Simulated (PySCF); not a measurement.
# KLi (Lithium Potassium): levels of theory compared

Aim: a comparison of 6 runs (B3LYP/STO-6G, PBE0/STO-6G, SVWN5/STO-6G, UPBE0/STO-6G, r2SCAN/STO-6G, UCCSD(T)/STO-6G) of KLi (Lithium Potassium). The job is set up through a Python script.

The calculation is run with PySCF 2.14.0.

1 further run of the same task is left out (set aside as unsound or not needed).

### Step 1. The molecule

KLi has 2 atoms, charge 0, and is taken as a singlet. SMILES: `[Li][K]`. The Li1–K2 distance was set to 3.924 Å, away from the relaxed value.

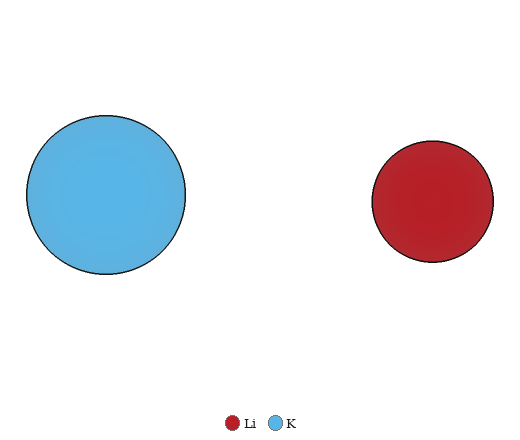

The structure, seen from a chosen angle (lithium red, potassium blue).

### Step 2. A single-point energy at B3LYP/STO-6G (run 1)

Contents of job.py:

```python
from pyscf import gto, dft

system = gto.M(
    atom=[
    ('Li', (0.000000, 0.000000, -0.654000)),
    ('K', (0.000000, 0.000000, 3.270000)),
],
    basis='sto-6g',
    verbose=4,
    max_memory=1860,
)

ks = dft.RKS(system, xc='b3lyp')
ks.grids.level = 5
ks.conv_tol = 1e-10
ks.kernel()
if not ks.converged:
    ks = ks.newton().run(ks.mo_coeff, ks.mo_occ)

e_final = ks.e_tot
print('E(%s) = %.9f' % ('B3LYP', e_final))
```

On the command line:

```bash
$ OMP_NUM_THREADS=1 python job.py
```

Log:

```text
PySCF version 2.14.0

[INPUT] num. atoms = 2
[INPUT] num. electrons = 22
[INPUT] charge = 0
[INPUT] spin (= nelec alpha-beta = 2S) = 0
[INPUT] symmetry False subgroup None
[INPUT] Mole.unit = angstrom
[INPUT] Symbol           X                Y                Z      unit          X                Y                Z       unit  Magmom
[INPUT]  1 Li     0.000000000000   0.000000000000  -0.654000000000 AA    0.000000000000   0.000000000000  -1.235880885466 Bohr   0.0
[INPUT]  2 K      0.000000000000   0.000000000000   3.270000000000 AA    0.000000000000   0.000000000000   6.179404427328 Bohr   0.0

nuclear repulsion = 7.68682492926605
number of shells = 10
number of NR pGTOs = 108
number of NR cGTOs = 18
basis = sto-6g
ecp = {}

******** <class 'pyscf.dft.rks.RKS'> ********
method = RKS
initial guess = minao
damping factor = 0
level_shift factor = 0
DIIS = <class 'pyscf.scf.diis.CDIIS'>
diis_start_cycle = 1
diis_space = 8
diis_damp = 0
SCF conv_tol = 1e-10
SCF conv_tol_grad = None
SCF max_cycles = 50
direct_scf = True
direct_scf_tol = 1e-13
XC library pyscf.dft.libxc version 7.0.0
    S. Lehtola, C. Steigemann, M. J.T. Oliveira, and M. A.L. Marques.,  SoftwareX 7, 1–5 (2018)
XC functionals = b3lyp
    P. J. Stephens, F. J. Devlin, C. F. Chabalowski, and M. J. Frisch.,  J. Phys. Chem. 98, 11623 (1994)
radial grids:
    Treutler-Ahlrichs [JCP 102, 346 (1995); DOI:10.1063/1.469408] (M4) radial grids

becke partition: Becke, JCP 88, 2547 (1988); DOI:10.1063/1.454033
pruning grids: <function nwchem_prune>
grids dens level: 5
symmetrized grids: False
atomic radii adjust function: <function treutler_atomic_radii_adjust>
small_rho_cutoff = 0
Set gradient conv threshold to 1e-05
Initial guess from minao.
tot grids = 84728
init E= -605.083955229189
  HOMO = -0.129106635831175  LUMO = -0.0521306239414472  gap/eV = 2.09462
cycle= 1 E= -605.411551406716  delta_E= -0.328  |g|= 0.0892  |ddm|= 1.27
  HOMO = -0.0393562075846549  LUMO = 0.0217460396168779  gap/eV = 1.66268
cycle= 2 E= -605.362111077681  delta_E= 0.0494  |g|= 0.207  |ddm|= 1.94
  HOMO = -0.0444198265310171  LUMO = 0.0219633795191193  gap/eV = 1.80638
cycle= 3 E= -605.424348769596  delta_E= -0.0622  |g|= 0.0109  |ddm|= 1.41
  HOMO = -0.0486534474412724  LUMO = 0.0202663680463842  gap/eV = 1.87540
cycle= 4 E= -605.424531074486  delta_E= -0.000182  |g|= 0.00589  |ddm|= 0.129
  HOMO = -0.0489548911240231  LUMO = 0.0203595656852085  gap/eV = 1.88614
cycle= 5 E= -605.424592545811  delta_E= -6.15e-05  |g|= 0.0005  |ddm|= 0.0392
  HOMO = -0.0492188336854709  LUMO = 0.0202682209585968  gap/eV = 1.89084
cycle= 6 E= -605.424593039364  delta_E= -4.94e-07  |g|= 4.53e-05  |ddm|= 0.00449
  HOMO = -0.0492084582030309  LUMO = 0.0202724417233737  gap/eV = 1.89067
cycle= 7 E= -605.424593043672  delta_E= -4.31e-09  |g|= 6.87e-07  |ddm|= 0.000368
  HOMO = -0.0492074467395408  LUMO = 0.0202727296291402  gap/eV = 1.89065
cycle= 8 E= -605.424593043672  delta_E= -4.55e-13  |g|= 2.84e-08  |ddm|= 5.03e-06
  HOMO = -0.0492073849824509  LUMO = 0.0202727519529794  gap/eV = 1.89065
Extra cycle  E= -605.424593043673  delta_E= -2.27e-13  |g|= 2.49e-08  |ddm|= 2.57e-07
converged SCF energy = -605.424593043673
E(B3LYP) = -605.424593044
```

Wall time 0.94 s (1 thread of AMD EPYC 9R45 (Zen 5), shared host); peak memory 0.17 GiB.

### Step 3. The energy at PBE0/STO-6G (run 2)

Contents of run.py:

```python
from pyscf import gto, dft

mol = gto.M(
    atom='''
Li   0.000000   0.000000  -0.654000
K    0.000000   0.000000   3.270000
''',
    verbose=4,
    max_memory=1860,
    basis='sto-6g',
)

myscf = dft.RKS(mol, xc='pbe0')
myscf.conv_tol = 1e-10
myscf.grids.level = 5
myscf.kernel()
if not myscf.converged:
    myscf = myscf.newton().run(myscf.mo_coeff, myscf.mo_occ)

etot = myscf.e_tot
print('E = %.10f Eh' % etot)
```

On the command line:

```bash
$ OMP_NUM_THREADS=1 python run.py
```

Log:

```text
PySCF version 2.14.0

[INPUT] num. atoms = 2
[INPUT] num. electrons = 22
[INPUT] charge = 0
[INPUT] spin (= nelec alpha-beta = 2S) = 0
[INPUT] symmetry False subgroup None
[INPUT] Mole.unit = angstrom
[INPUT] Symbol           X                Y                Z      unit          X                Y                Z       unit  Magmom
[INPUT]  1 Li     0.000000000000   0.000000000000  -0.654000000000 AA    0.000000000000   0.000000000000  -1.235880885466 Bohr   0.0
[INPUT]  2 K      0.000000000000   0.000000000000   3.270000000000 AA    0.000000000000   0.000000000000   6.179404427328 Bohr   0.0

nuclear repulsion = 7.68682492926605
number of shells = 10
number of NR pGTOs = 108
number of NR cGTOs = 18
basis = sto-6g
ecp = {}

******** <class 'pyscf.dft.rks.RKS'> ********
method = RKS
initial guess = minao
damping factor = 0
level_shift factor = 0
DIIS = <class 'pyscf.scf.diis.CDIIS'>
diis_start_cycle = 1
diis_space = 8
diis_damp = 0
SCF conv_tol = 1e-10
SCF conv_tol_grad = None
SCF max_cycles = 50
direct_scf = True
direct_scf_tol = 1e-13
XC library pyscf.dft.libxc version 7.0.0
    S. Lehtola, C. Steigemann, M. J.T. Oliveira, and M. A.L. Marques.,  SoftwareX 7, 1–5 (2018)
XC functionals = pbe0
radial grids:
    Treutler-Ahlrichs [JCP 102, 346 (1995); DOI:10.1063/1.469408] (M4) radial grids

becke partition: Becke, JCP 88, 2547 (1988); DOI:10.1063/1.454033
pruning grids: <function nwchem_prune>
grids dens level: 5
symmetrized grids: False
atomic radii adjust function: <function treutler_atomic_radii_adjust>
small_rho_cutoff = 0
Set gradient conv threshold to 1e-05
Initial guess from minao.
tot grids = 84728
init E= -604.88582129474
  HOMO = -0.127288975666693  LUMO = -0.043097793906933  gap/eV = 2.29096
cycle= 1 E= -605.220404771842  delta_E= -0.335  |g|= 0.0818  |ddm|= 1.27
  HOMO = -0.0360138200423331  LUMO = 0.0307371672814538  gap/eV = 1.81639
cycle= 2 E= -605.202671917928  delta_E= 0.0177  |g|= 0.147  |ddm|= 1.54
  HOMO = -0.0437287605901444  LUMO = 0.0330357536660641  gap/eV = 2.08887
cycle= 3 E= -605.231646546468  delta_E= -0.029  |g|= 0.00454  |ddm|= 0.961
  HOMO = -0.0480944667486207  LUMO = 0.0317121146344586  gap/eV = 2.17165
cycle= 4 E= -605.231672762665  delta_E= -2.62e-05  |g|= 0.00134  |ddm|= 0.039
  HOMO = -0.048216905576793  LUMO = 0.0318005269781486  gap/eV = 2.17739
cycle= 5 E= -605.231676015834  delta_E= -3.25e-06  |g|= 0.000209  |ddm|= 0.0113
  HOMO = -0.0482416002370261  LUMO = 0.0317687149739239  gap/eV = 2.17719
cycle= 6 E= -605.23167607873  delta_E= -6.29e-08  |g|= 2.51e-05  |ddm|= 0.00115
  HOMO = -0.0482360158792131  LUMO = 0.0317700576629616  gap/eV = 2.17708
cycle= 7 E= -605.23167607993  delta_E= -1.2e-09  |g|= 1.44e-06  |ddm|= 0.000192
  HOMO = -0.0482356894361485  LUMO = 0.0317700181756579  gap/eV = 2.17707
cycle= 8 E= -605.231676079933  delta_E= -3.07e-12  |g|= 1.74e-08  |ddm|= 9.62e-06
  HOMO = -0.0482356910326139  LUMO = 0.0317700150597855  gap/eV = 2.17707
Extra cycle  E= -605.231676079933  delta_E= -1.14e-13  |g|= 2.26e-08  |ddm|= 2.4e-07
converged SCF energy = -605.231676079933
E = -605.2316760799 Eh
```

Run time: 0.9 s. Hardware: 1 thread of AMD EPYC 9R45 (Zen 5), shared host; peak memory 0.17 GiB.

Runs 3 to 5 aren't shown in full; the table further down has their settings and results.

### Step 4. The energy at UCCSD(T)/STO-6G (run 6)

Contents of input.py:

```python
from pyscf import gto, cc

mol = gto.M(
    atom='''
Li     0.000000     0.000000    -1.235881
K      0.000000     0.000000     6.179404
''',
    spin=0,
    basis='sto-6g',
    unit='bohr',
    max_memory=1860,
    verbose=4,
)

hf = mol.UHF()
hf.conv_tol = 1e-10
hf.kernel()
if not hf.converged:
    hf = hf.newton().run(hf.mo_coeff, hf.mo_occ)
for _ in range(3):
    mo, _, stable, _ = hf.stability(return_status=True)
    if stable:
        break
    hf.kernel(hf.make_rdm1(mo, hf.mo_occ))

mycc = cc.CCSD(hf, frozen=5)
mycc.kernel()
e_t = mycc.ccsd_t()
e_final = mycc.e_tot + e_t
print('Final energy', e_final)
```

On the command line:

```bash
$ OMP_NUM_THREADS=1 python input.py
```

Log:

```text
PySCF version 2.14.0

[INPUT] num. atoms = 2
[INPUT] num. electrons = 22
[INPUT] charge = 0
[INPUT] spin (= nelec alpha-beta = 2S) = 0
[INPUT] symmetry False subgroup None
[INPUT] Mole.unit = bohr
[INPUT] Symbol           X                Y                Z      unit          X                Y                Z       unit  Magmom
[INPUT]  1 Li     0.000000000000   0.000000000000  -0.654000060609 AA    0.000000000000   0.000000000000  -1.235881000000 Bohr   0.0
[INPUT]  2 K      0.000000000000   0.000000000000   3.269999773868 AA    0.000000000000   0.000000000000   6.179404000000 Bohr   0.0

nuclear repulsion = 7.68682525351352
number of shells = 10
number of NR pGTOs = 108
number of NR cGTOs = 18
basis = sto-6g
ecp = {}

[... 69 lines left out ...]
converged SCF energy = -604.626873139246  <S^2> = 8.3600682e-11  2S+1 = 1
[... 64 lines left out ...]
converged SCF energy = -604.636790348905  <S^2> = 0.65718023  2S+1 = 1.9049202
[... 14 lines left out ...]
Init t2, MP2 energy = -0.018675121044132
[... 21 lines left out ...]
UCCSD converged
[... 2 lines left out ...]
Final energy -604.6721809324159
```

It took 0.6 s on 1 thread of AMD EPYC 9R45 (Zen 5), shared host; peak memory 0.12 GiB.

### Step 5. All runs side by side

| run | level | follow instability | integration grid | energy (Eh) | dipole moment (D) of the reference | HOMO energy (eV) | LUMO energy (eV) | wall time |
| --- | --- | --- | --- | --- | --- | --- | --- | --- |
| 1 | B3LYP/STO-6G | – | 5 | -605.424593 | 5.73 | -1.34 | 0.55 | 0.94 s |
| 2 | PBE0/STO-6G | – | 5 | -605.231676 | 6.30 | -1.31 | 0.86 | 0.9 s |
| 3 | SVWN5/STO-6G | – | 5 | -603.473399 | 4.81 | -1.02 | 0.06 | 0.82 s |
| 4 | UPBE0/STO-6G | yes | 5 | -605.232008 | 6.39 | -1.37 | 0.82 | 5.1 s |
| 5 | r2SCAN/STO-6G | – | 5 | -605.383022 | 6.29 | -0.75 | 0.60 | 1.2 s |
| 6 | UCCSD(T)/STO-6G | yes | – | -604.672181 | 8.18 | -2.72 | 3.73 | 0.6 s |

### Step 6. Summary of results

```
                                          quantity          value
                               run 6: total energy  -604.67218 Eh
       run 6: dipole moment (Hartree–Fock density)         8.18 D
        run 6: HOMO energy (Hartree–Fock orbitals)       -2.72 eV
        run 6: LUMO energy (Hartree–Fock orbitals)        3.73 eV
      run 6: HOMO–LUMO gap (Hartree–Fock orbitals)        6.45 eV
run 6: correlation energy (5 core orbitals frozen)      -35.4 mEh
                             run 6: (T) correction      -0.79 mEh
          run 6: ⟨S²⟩ of the reference determinant          0.657
                              run 6: T1 diagnostic          0.103
```

In words: Over runs 1, 2, 3, 4, 5 the dipole moment (its size) runs from 4.81 D (SVWN5/STO-6G) to 6.39 D (UPBE0/STO-6G). Over runs 1, 2, 3, 4, 5 the HOMO–LUMO gap runs from 1.09 eV (SVWN5/STO-6G) to 2.19 eV (UPBE0/STO-6G). Totals of different functionals can't be ranked against each other. In runs 1, 2, 3, 4, 5, 6 the basis is minimal, so the values are rough. Spin contamination of the reference: run 6 ⟨S²⟩ = 0.66, run 4 ⟨S²⟩ = 0.17. Where it is this large, the reference is a mixture of spin states, and values that rest on it are in doubt. All runs together took 9.6 s, the longest 5.1 s.
